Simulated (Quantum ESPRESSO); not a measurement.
# Which axis? Three views of Sc₆FeTe₂

Sc₆FeTe₂, hexagonal, space group P6̄2m (No. 189), with a = 7.535 Å and c = 3.683 Å. This is the relaxed structure, by LDA in Quantum ESPRESSO.

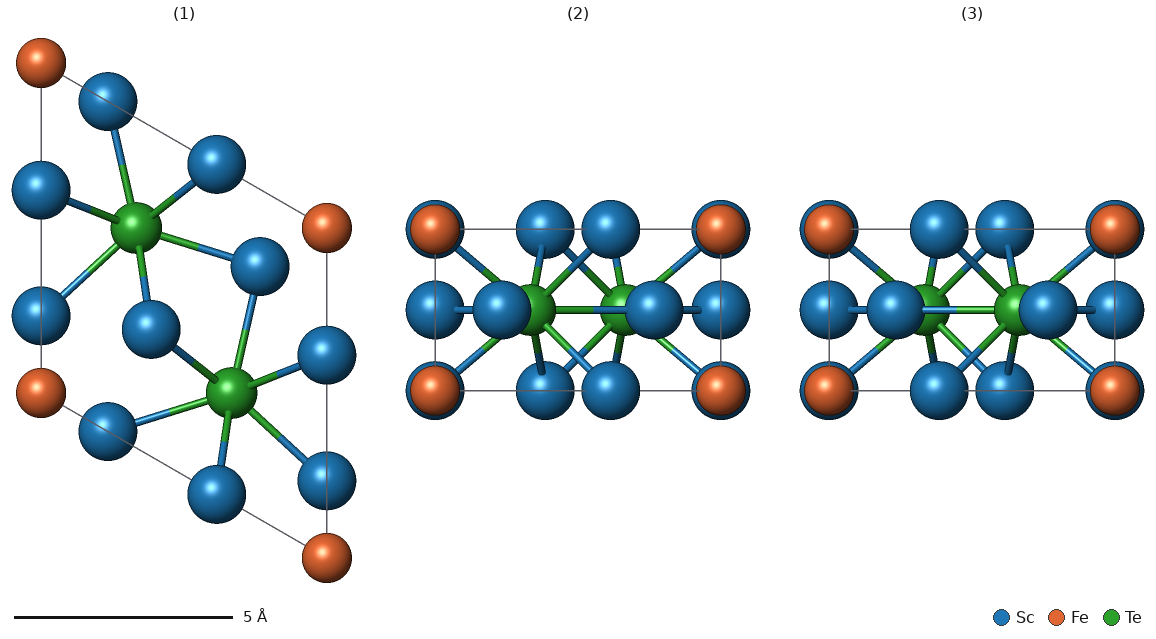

## Exercises

1. Which panel looks down c?

## Answers

1. Panel (1). Down c the outline of a hexagonal cell is a rhombus with angles of 60° and 120°, 7.53 Å on a side. The other two show rectangles of 6.53 by 3.68 Å, since a and b make an angle of 120° and so one of them is seen foreshortened.

Atoms that lie behind one another merge in such a view: the 25 balls drawn show at 14 places down a, 14 places down b and 16 places down c.

The run (Quantum ESPRESSO's pw.x, cell relaxation, LDA, spin-polarised, Sc6FeTe2, 9 atoms, k-mesh 3×3×6, cutoff 612.3 eV) took 27 min on 4 MPI ranks of Intel Xeon Platinum 8259CL at 2.50GHz (Skylake/Cascade Lake), shared host.

[This study's Quantum ESPRESSO runs used version 7.5.]
